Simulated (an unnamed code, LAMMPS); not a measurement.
## How settings change the result for glassy 71SiO2-29BaO (mol %) (65 atoms)

Aim: see how far forces, energy, pressure and gap of glassy 71SiO2-29BaO (mol %) (65 atoms) move when the settings change, and what each change costs. A setting counts as converged where the r.m.s. difference of forces stays under 1 % of the r.m.s. force.

Method: Kohn-Sham DFT, PBE, PAW (set soft_2), plane waves, in the unnamed code.

## (1) The starting structure

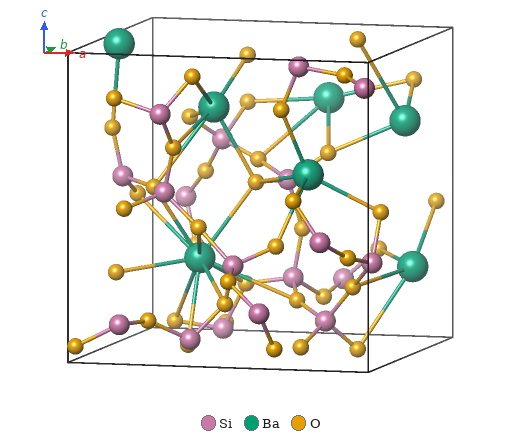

The starting structure, seen slightly off an axis (silicon pink, barium teal, oxygen orange). Some periodic images of atoms are drawn too.

The cell holds 65 atoms: 17 Si, 7 Ba and 41 O. Cell: a = 10.034 Å, b = 10.034 Å, c = 10.034 Å, α = 90.0°, β = 90.0°, γ = 90.0°. 65 atoms (17 Si, 7 Ba, 41 O) placed at random at 3.34 g/cm³, melted at 4000 K for 10 ps at fixed volume with the Morse and Coulomb pair potential with partial charges (Pedone, Malavasi, Menziani, Cormack and Segre, J. Phys. Chem. B 110, 11780 (2006)). Quenched from 4000 K to 300 K at 100 K/ps and fixed volume, held 10 ps at zero pressure.

Limits known from the start: The quench rate of 100 K/ps far exceeds what a furnace or splat quench reaches, so expect more defects and frozen-in strain than in a real sample. The starting topology of bonds comes from the classical model, and needn't be the one that DFT or experiment would give. The Brillouin zone is sampled at Γ only, in a cell whose shortest periodic width is 10 Å. No spin–orbit coupling is included, so levels derived from the heavy atoms are approximate.

## (2) How the cell was made

A classical potential makes the cell.

This step: classical MD, Morse and Coulomb pair potential with partial charges (Pedone, Malavasi, Menziani, Cormack and Segre, J. Phys. Chem. B 110, 11780 (2006)) (LAMMPS 22 Jul 2025 - Update 4).

in.lmp

```
# melt-quench of Si17Ba7O41
units metal
atom_style charge
boundary p p p
region box block 0 10.1352 0 10.1352 0 10.1352
create_box 3 box
mass 1 28.0850   # Si
mass 2 137.3270   # Ba
mass 3 15.9990   # O
create_atoms 1 random 17 567148 NULL overlap 1.5 maxtry 2000
create_atoms 2 random 7 567155 NULL overlap 1.5 maxtry 2000
create_atoms 3 random 41 567162 NULL overlap 1.5 maxtry 2000
pair_style hybrid/overlay pedone 5.5 coul/long 8.0
pair_coeff * * coul/long
pair_coeff 1 3 pedone 0.340554 2.006700 2.100000 1   # Si-O
pair_coeff 2 3 pedone 0.065011 1.547596 3.393410 5   # Ba-O
pair_coeff 3 3 pedone 0.042395 1.379316 3.618701 22   # O-O
set type 1 charge 2.4
set type 2 charge 1.2
set type 3 charge -1.2
kspace_style pppm 1.0e-4
neigh_modify delay 0 every 1 check yes
thermo_style custom step time temp pe press density
thermo_modify norm yes
timestep 0.002
thermo 100
min_style cg
minimize 1e-4 1e-4 200 2000
reset_timestep 0
velocity all create 4000 567149 mom yes dist gaussian
fix lim all nve/limit 0.05
fix lan all langevin 4000 4000 0.2 567150 zero yes
thermo 500
run 1000 post no
# [... 7 lines left out ...]
fix md all nvt temp 4000 300 0.2
run 18500 post no
unfix md
thermo 1666
fix md all npt temp 300 300 0.2 iso 0 0 2
run 5000 post no
unfix md
write_dump all custom glass.dump id type xs ys zs modify sort id
```

Launch:

```bash
$ lmp -in in.lmp -log none -nocite
```

Numbers of over 12 decimals in the logs are rounded to 6 here.

Output:

```text
LAMMPS (22 Jul 2025 - Update 4)
Created orthogonal box = (0 0 0) to (10.1352 10.1352 10.1352)
Created 17 atoms
Created 7 atoms
Created 41 atoms
PPPM initialization ...
  G vector (1/distance) = 0.38901066
  grid = 12 12 12
  estimated relative force accuracy = 3.9897591e-05
   Step          Time           Temp          PotEng         Press         Density
         0   0              0             -3.1181586      548548.96      3.3409692
        93   0.186          0             -15.247212     -9908.8174      3.3409692
93 steps with 65 atoms
Minimization stats:
  Stopping criterion = energy tolerance
  Energy initial, next-to-last, final =
     -3.11815856903384  -15.2458337784306  -15.2472115030537
  Force two-norm initial, final = 239.5976 1.7071935
  Iterations, force evaluations = 93 122
   Step          Time           Temp          PotEng         Press         Density
[... 7 lines left out ...]
      2499   4.998          3660.6494     -14.833392      29813.391      3.3409692
      3332   6.664          4160.9333     -14.623605      13494.556      3.3409692
      4165   8.33           3899.269      -14.616708     -16518.185      3.3409692
      4998   9.996          3805.3588     -14.696704      2246.3221      3.3409692
      5831   11.662         4007.62       -14.688036      19110.22       3.3409692
[... 1 line left out ...]
5000 steps with 65 atoms
   Step          Time           Temp          PotEng         Press         Density
[... 12 lines left out ...]
18500 steps with 65 atoms
   Step          Time           Temp          PotEng         Press         Density
[... 1 line left out ...]
     24990   49.98          291.94957     -15.326887      2250.3514      3.4268548
     26656   53.312         289.55771     -15.330727      4823.8534      3.4459771
     28322   56.644         313.0739      -15.326151     -5553.658       3.3755075
     29500   59             371.87211     -15.31881      -369.39699      3.4433825
5000 steps with 65 atoms
```

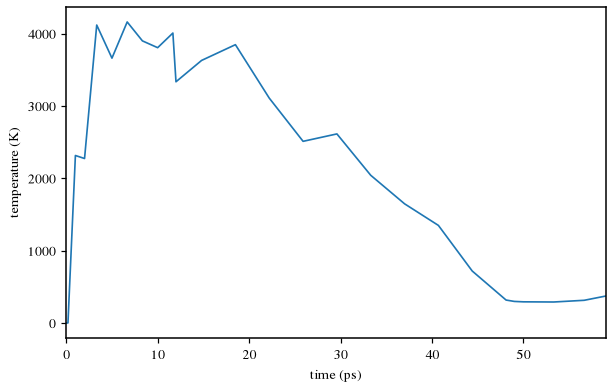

Temperature, plotted against time.

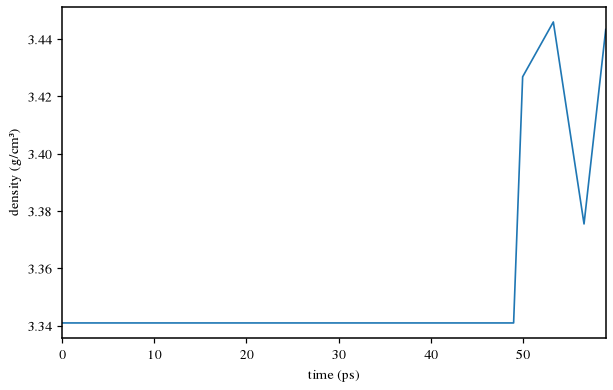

Density, plotted against time.

## (3) Plane-wave single point

The first run fixes the reference, at a cutoff of 420 eV.

input.yaml

```yaml
crystal:
  lattice:
    - [10.03371, 0.0, 0.0]
    - [0.0, 10.03371, 0.0]
    - [0.0, 0.0, 10.03371]
  atoms:
    - { symbol: Si, position: [0.11357, 0.99035, 0.42734] }
    - { symbol: Si, position: [0.4902, 0.21022, 0.30384] }
    - { symbol: Si, position: [0.25095, 0.2477, 0.52964] }
    - { symbol: Si, position: [0.0467, 0.48182, 0.54924] }
    - { symbol: Si, position: [0.54821, 0.71713, 0.21064] }
    - { symbol: Si, position: [0.96962, 0.06284, 0.90884] }
    - { symbol: Si, position: [0.91392, 0.34984, 0.3108] }
    - { symbol: Si, position: [0.28025, 0.8308, 0.6367] }
    - { symbol: Si, position: [0.33618, 0.2511, 0.05704] }
    - { symbol: Si, position: [0.71901, 0.49058, 0.10124] }
    - { symbol: Si, position: [0.70752, 0.21737, 0.95245] }
    - { symbol: Si, position: [0.30381, 0.75517, 0.03465] }
    - { symbol: Si, position: [0.16739, 0.01213, 0.12585] }
    - { symbol: Si, position: [0.54347, 0.6739, 0.53184] }
    - { symbol: Si, position: [0.8237, 0.05501, 0.40665] }
    - { symbol: Si, position: [0.27685, 0.10702, 0.79791] }
    - { symbol: Si, position: [0.63683, 0.99748, 0.17784] }
    - { symbol: Ba, position: [0.94289, 0.72832, 0.25714] }
    - { symbol: Ba, position: [0.34876, 0.48686, 0.78065] }
    - { symbol: Ba, position: [0.60452, 0.93869, 0.76737] }
    - { symbol: Ba, position: [0.70333, 0.34309, 0.58931] }
    - { symbol: Ba, position: [0.29533, 0.51108, 0.29004] }
    - { symbol: Ba, position: [0.04212, 0.45576, 0.97876] }
    - { symbol: Ba, position: [0.91591, 0.73325, 0.72655] }
    - { symbol: O, position: [0.73105, 0.06742, 0.536] }
    - { symbol: O, position: [0.26638, 0.91969, 0.03454] }
    - { symbol: O, position: [0.19863, 0.73442, 0.71687] }
    - { symbol: O, position: [0.86822, 0.18849, 0.93292] }
    - { symbol: O, position: [0.61152, 0.85281, 0.13558] }
    - { symbol: O, position: [0.88153, 0.95908, 0.83365] }
    - { symbol: O, position: [0.65951, 0.09836, 0.05295] }
    - { symbol: O, position: [0.01437, 0.47569, 0.705] }
    - { symbol: O, position: [0.92657, 0.4098, 0.46817] }
    - { symbol: O, position: [0.28986, 0.21636, 0.67806] }
    - { symbol: O, position: [0.61182, 0.28652, 0.36149] }
    - { symbol: O, position: [0.05667, 0.62325, 0.47693] }
    - { symbol: O, position: [0.41554, 0.77459, 0.58211] }
    - { symbol: O, position: [0.4002, 0.70326, 0.92606] }
    - { symbol: O, position: [0.64644, 0.22652, 0.81043] }
    - { symbol: O, position: [0.15943, 0.69892, 0.06104] }
    - { symbol: O, position: [0.36806, 0.23664, 0.42084] }
    - { symbol: O, position: [0.20363, 0.90507, 0.52274] }
    - { symbol: O, position: [0.51704, 0.05796, 0.27053] }
    - { symbol: O, position: [0.5984, 0.5838, 0.15404] }
    - { symbol: O, position: [0.80131, 0.5812, 0.00276] }
    - { symbol: O, position: [0.15414, 0.9646, 0.27634] }
    - { symbol: O, position: [0.0544, 0.37624, 0.25085] }
    - { symbol: O, position: [0.28756, 0.40001, 0.02146] }
    - { symbol: O, position: [0.12395, 0.10637, 0.84477] }
    - { symbol: O, position: [0.17681, 0.38871, 0.52842] }
    - { symbol: O, position: [0.57809, 0.71881, 0.36979] }
    - { symbol: O, position: [0.38654, 0.73058, 0.1851] }
    - { symbol: O, position: [0.44554, 0.27381, 0.17185] }
    - { symbol: O, position: [0.32642, 0.96804, 0.74277] }
    - { symbol: O, position: [0.95514, 0.96452, 0.4426] }
    - { symbol: O, position: [0.02307, 0.00619, 0.05228] }
    - { symbol: O, position: [0.47524, 0.53488, 0.53714] }
    - { symbol: O, position: [0.87687, 0.19634, 0.34269] }
    - { symbol: O, position: [0.36521, 0.17315, 0.9147] }
    - { symbol: O, position: [0.82124, 0.45128, 0.21825] }
    - { symbol: O, position: [0.22248, 0.1579, 0.12429] }
    - { symbol: O, position: [0.75756, 0.98416, 0.28035] }
    - { symbol: O, position: [0.14666, 0.14254, 0.4852] }
    - { symbol: O, position: [0.67479, 0.35781, 0.03018] }
    - { symbol: O, position: [0.67314, 0.687, 0.62028] }
kpoints:
  mp_grid: { grid: [1, 1, 1] }
hamiltonian:
  xc: pbe
scf:
  occupations: { method: fermi_dirac, width: 0.05 }
output:
  forces: true
  stress: true
  populations: true
  dos:
    method: { smearing: { sigma: 0.1 } }
    de: 0.1
    projected: { site_lists: { Ba: [Ba], O: [O], Si: [Si] } }
  eigenvalues: true
  write_density: true
  write_potential: true
  volumetric_format: npy
```

Launch:

```bash
$ dft run input.yaml --threads 4 --pin off --max-ram 8192MiB --backend cpu --events-out ev --progress --plain --runs-dir out
```

Output:

```text
Engine: dft, x86_64-unknown-linux-gnu
Pseudopotentials: kind: paw
Pseudopotential: Si, paw, valence charge 4, recommended cutoff 420 eV (normal), Si.paw
Pseudopotential: Ba, paw, valence charge 10, recommended cutoff 420 eV (normal), Ba.paw
Pseudopotential: O, paw, valence charge 6, recommended cutoff 420 eV (normal), O.paw
Functional definition: PBE
  parameter kappa = 0.804
  parameter beta = 0.066725
  exchange = pbe_x(kappa = kappa, mu = beta*pi^2/3)
  correlation = pbe_c(beta = beta)
Crystal: 65 atoms, lattice volume = 1010.147 Å³
Basis set: ecut = 420 eV, 19837 PW (Γ), exchange–correlation on 144×144×144 points (8 copies of the dense FFT grid, shifted against one another)
Bands: 257, of which v1, the nominal top of the filled ones, is band 192 counted from 1 (191 counted from 0)
Symmetry: 1 space group operations
Space group: P1 (ITA 1), of the structure as read, at distance tolerance 1.0e-4 Å
k-points: 1
Non-local potential: Si, projectors of the file, l = 0: 2, l = 1: 2, l = 2: 2
Non-local potential: Ba, projectors of the file, l = 0: 3, l = 1: 2, l = 2: 2, l = 3: 2
Non-local potential: O, projectors of the file, l = 0: 2, l = 1: 2, l = 2: 1
PAW form: soft (Blöchl's): semilocal exchange-correlation on the pseudo side does not see the compensation charge
PAW one-centre angular grid: Si, 110 points (default); XC on 64 Gauss nodes
PAW one-centre angular grid: Ba, 194 points (default); XC on 64 Gauss nodes
PAW one-centre angular grid: O, 110 points (default); XC on 64 Gauss nodes
Initial density: superposition of atomic densities (neutral atoms: chi_scale 0, normalization atom), corrected by the library's trained network
Initial wavefunctions: pseudopotential atomic-orbital guess
Functional: x = pbe(κ = 0.804, μ = 0.219515), c = pbe(β = 0.066725)
SCF iter   1: F=—  HF=-75795.031804 eV  |F-HF|=—  |Δ(HF+E_count)|=         —  Δρ=1.97e-3  dr2=3.72e-2  ethr=1.77e-3  ⟨swp⟩=7.0  Hψ=1319  notcnv=0  defer=42
preconditioner: auto → Resta (q_TF=auto, 2.322 Å⁻¹)  ε∞=3.3  [insulator: Δε(μ)=3.645 eV  Ē_g=14.664 eV  σ=0.050 eV  W_gap=1.00  n_scr=202 (ndim 8)  ℏωp=22.5 eV  f_vac=0.122  D(μ)=0.00/eV (n_scr^D=0)  ε∞_Penn≈3.3]
SCF iter   2: F=—  HF=-75795.037614 eV  |F-HF|=—  |Δ(HF+E_count)|=   5.81e-3  Δρ=1.01e-3  dr2=8.84e-3  ethr=9.70e-6  ⟨swp⟩=2.0  Hψ=487  notcnv=0  defer=50
SCF iter   3: F=—  HF=-75795.041231 eV  |F-HF|=—  |Δ(HF+E_count)|=   3.62e-3  Δρ=4.44e-4  dr2=2.36e-3  ethr=2.30e-6  ⟨swp⟩=2.0  Hψ=355  notcnv=0  defer=50
SCF iter   4: F=—  HF=-75795.041604 eV  |F-HF|=—  |Δ(HF+E_count)|=   3.73e-4  Δρ=1.22e-4  dr2=1.83e-4  ethr=6.15e-7  ⟨swp⟩=2.0  Hψ=355  notcnv=0  defer=50
SCF iter   5: F=—  HF=-75795.041655 eV  |F-HF|=—  |Δ(HF+E_count)|=   5.05e-5  Δρ=7.97e-5  dr2=5.76e-5  ethr=4.78e-8  ⟨swp⟩=2.0  Hψ=355  notcnv=0  defer=50
SCF iter   6: F=—  HF=-75795.043090 eV  |F-HF|=—  |Δ(HF+E_count)|=   1.44e-3  Δρ=1.98e-5  dr2=4.13e-6  ethr=1.50e-8  ⟨swp⟩=2.0  Hψ=379  notcnv=0  defer=50
SCF iter   7: F=—  HF=-75795.043092 eV  |F-HF|=—  |Δ(HF+E_count)|=   2.50e-6  Δρ=8.77e-6  dr2=7.90e-7  ethr=1.08e-9  ⟨swp⟩=2.0  Hψ=410  notcnv=0  defer=60
SCF iter   8: F=—  HF=-75795.043093 eV  |F-HF|=—  |Δ(HF+E_count)|=   6.79e-7  Δρ=6.60e-6  dr2=3.69e-7  ethr=2.06e-10  ⟨swp⟩=2.0  Hψ=355  notcnv=0  defer=60
SCF iter   9: F=-75795.043093 eV  HF=-75795.043093 eV  |F-HF|=1.87e-8  |Δ(HF+E_count)|=   8.48e-9  Δρ=1.29e-6  dr2=1.74e-8  ethr=2.60e-11  ⟨swp⟩=24.0  Hψ=2800  notcnv=0
SCF 1 converged in 9 iterations: F = -75795.043093 eV  dr2 = 1.74e-8
  greatest PAW one-centre occupation: 0.955 electrons in one spin orbital (limit 2), on the Ba atom at site 20 (counted from 0), in its partial waves of l = 0
SCF converged after 9 iterations
Free energy (F): -75795.043093 eV
Harris-Foulkes:  -75795.043093 eV  (|F-HF|=1.87e-8)
Internal energy: -75795.043093 eV  (E = F + TS)
E sigma→0 (E₀):  -75795.043093 eV
Fermi energy:    6.652153 eV
--- Per-component energies (eV) ---
  E_band       = -1451.733636
  E_kinetic    = 9273.428152
  E_local      = -23967.720251  (includes V_loc(G=0)·N_el)
  E_nonlocal   = 2787.431986
  E_hartree    = 8960.499367
  E_xc         = -5186.773259
  E_vxc        = -5665.514422  (∫ρ·V_xc dr)
  E_paw        = -51816.956750  (= ΣΔE_a)
  E_vpaw       = -1800.462037  (= ΣTr[D̂ρ^β])
  E_aug_tail   = 0.104458  (compensation charges beyond the density's cutoff)
  E_ewald      = -15845.056797
  E_smearing   = -0.000000  (= −TS)
  E_closure    = -0.000000  (closes the sum)
  Σ components = -75795.043093   (vs F -75795.043093, Δ=0.00e0)
--- Forces (eV/Å), atoms counted from 1 ---
  atom   1  Si     0.63717446     3.06496343     1.76295281
  atom   2  Si     0.90618575     0.28221068     5.04105130
  atom   3  Si     0.32812266    -0.06924470    -2.12488761
  atom   4  Si    -0.77469182     0.61708392     0.20298973
  atom   5  Si    -1.81628896     3.38082534     0.92398765
  atom   6  Si     1.50223764     0.27867354    -0.00845473
  atom   7  Si     0.53619913     0.29812138     1.50849748
  atom   8  Si     1.17841163     2.20361841     1.78716745
  atom   9  Si    -1.24296350     0.40012403    -0.93948727
  atom  10  Si     0.61984623     0.85984947    -0.92618310
  atom  11  Si     0.63919817     0.83429694     0.75612627
  atom  12  Si    -0.26072407     1.78125722     1.14322593
  atom  13  Si     0.41388787    -1.61104183    -2.68210472
  atom  14  Si    -0.68912856     1.40010181    -1.13535954
[...]
atom  64  O     -0.62391784    -1.71974494    -0.64198114
  atom  65  O      1.07630618     1.00029390     0.90093603
  max |Σ_I F_I| component: 3.23e-5 eV/Å
--- Stress (GPa, compression-positive) ---
        5.710149       1.056450       1.024231
        1.056448       5.796055       0.197406
        1.024233       0.197405       3.492070
  P = ⅓ Tr σ = 4.9994 GPa (49.994 kbar)
--- Band table (eV) ---
  k-point 0: bands = ["-22.3430", "-21.7644", "-21.3611", "-21.3387", [... 241 levels ...], "12.9234", "12.9432", "12.9988", "13.0213", "13.0842", "13.1217", "13.1592", "13.1705", "13.2428", "13.2746", "13.3136", "13.3422"]
--- Löwdin populations: 65 sites ---
  site symbol       q [e]
     0     Si      2.2316
     1     Si      2.3025
     2     Si      2.2443
[...]
64      O      7.0212
  spilling = 0.014213 (of n_electrons = 384.000000)
```

It took 6.7 s on 4 threads of Intel Xeon 6975P-C (Granite Rapids), shared host; peak memory 1.2 GiB; 22 s of CPU time.

The run gave:

```
free energy                                      : -75795.0431 eV
free energy per atom                             : -1166.0776 eV/atom
SCF cycles                                       : 9
pressure                                         : 4.999 GPa
r.m.s. force component                           : 1.34 eV/Å
longest force                                    : 5.13 eV/Å
Fermi energy                                     : 6.652 eV
gap (highest filled to lowest empty level) : 3.581 eV
spilling of the projection                       : 0.01421
```

The r.m.s. force component of 1.3 eV/Å and the pressure of 5.0 GPa set the scale for the differences below.

## (4) Cutoff 300 eV

A lower cutoff means fewer plane waves; the question is what that does to the forces. It goes from 420 to 300 eV.

input.yaml: that of step 3 with these lines changed.

```diff
@@ -22,4 +22,3 @@
   eigenvalues: true
-  write_density: true
-  write_potential: true
-  volumetric_format: npy
+basis:
+  ecutwfc: "300 eV"
```

Output:

```text
Warning: basis.ecutwfc = 300 eV is below the records' recommended 420 eV, and the density's cutoff is lower with it unless basis.ecutrho_ratio is high enough to keep the records' density cutoff: compare with a run at a higher cutoff
[...]
Crystal: 65 atoms, lattice volume = 1010.147 Å³
Basis set: ecut = 300 eV, 11837 PW (Γ), exchange–correlation on 120×120×120 points (8 copies of the dense FFT grid, shifted against one another)
Bands: 257, of which v1, the nominal top of the filled ones, is band 192 counted from 1 (191 counted from 0)
Symmetry: 1 space group operations
[...]
k-points: 1
[...]
SCF iter   1: F=—  HF=-75775.532775 eV  |F-HF|=—  |Δ(HF+E_count)|=         —  Δρ=1.70e-2  dr2=7.32e-1  ethr=1.77e-3  ⟨swp⟩=8.0  Hψ=1344  notcnv=0  defer=49
[...]
SCF iter  10: F=-75775.570787 eV  HF=-75775.570787 eV  |F-HF|=1.10e-8  |Δ(HF+E_count)|=   1.99e-8  Δρ=9.20e-7  dr2=1.05e-8  ethr=2.60e-11  ⟨swp⟩=5.0  Hψ=870  notcnv=0
SCF 1 converged in 10 iterations: F = -75775.570787 eV  dr2 = 1.05e-8
[...]
SCF converged after 10 iterations
Free energy (F): -75775.570787 eV
[...]
Internal energy: -75775.570787 eV  (E = F + TS)
E sigma→0 (E₀):  -75775.570787 eV
Fermi energy:    6.636587 eV
[...]
--- Forces (eV/Å), atoms counted from 1 ---
  atom   1  Si     0.65753003     3.08893595     1.76724150
  atom   2  Si     0.86046180     0.28650625     5.07445678
  atom   3  Si     0.34969661    -0.07678206    -2.13413968
  atom   4  Si    -0.76638214     0.61405617     0.20321243
  atom   5  Si    -1.79181791     3.39050135     0.90501356
  atom   6  Si     1.55781468     0.28997354    -0.03871903
  atom   7  Si     0.50722426     0.29226708     1.50620947
  atom   8  Si     1.18147804     2.23771572     1.85345325
  atom   9  Si    -1.23043201     0.38116640    -0.94385535
  atom  10  Si     0.60766433     0.84769485    -0.91547536
  atom  11  Si     0.63843995     0.82705463     0.77543495
  atom  12  Si    -0.22196780     1.78900386     1.16923278
  atom  13  Si     0.42514435    -1.62722836    -2.68349665
  atom  14  Si    -0.70584635     1.44487050    -1.17338943
[...]
atom  64  O     -0.62630607    -1.73218864    -0.64248085
  atom  65  O      1.09962687     0.99320985     0.91172955
  max |Σ_I F_I| component: 7.93e-5 eV/Å
--- Stress (GPa, compression-positive) ---
        5.733111       1.058799       1.042205
        1.058797       5.841732       0.185689
        1.042207       0.185689       3.491642
  P = ⅓ Tr σ = 5.0222 GPa (50.222 kbar)
--- Band table (eV) ---
[...]
--- Löwdin populations: 65 sites ---
  site symbol       q [e]
     0     Si      2.2153
     1     Si      2.2869
     2     Si      2.2279
[...]
64      O      7.0347
  spilling = 0.013428 (of n_electrons = 384.000000)
```

Wall time 3.8 s (4 threads); peak memory 0.87 GiB; 13 s of CPU time.

The program notes that the cutoff lies under the one recommended for these potentials.

Forces differ from the reference by 22 meV/Å r.m.s., 1.6 % of their size, over a tolerance of 1 %; the energy by +300 meV/atom, the pressure by +0.023 GPa and the gap by -0.030 eV. The setting is coarser than the default on purpose.

(Part 1 of 4 ends here.)

[Logs are printed without paths, hosts, clocks, repeated set-up lines and the standing remarks that a program may print on its own settings, such as how far it seeks lower states.]

[Hosts, paths, dates, database ids (printed as entryN), source tags and the programs' standing remarks are cut or masked in the printed files.]
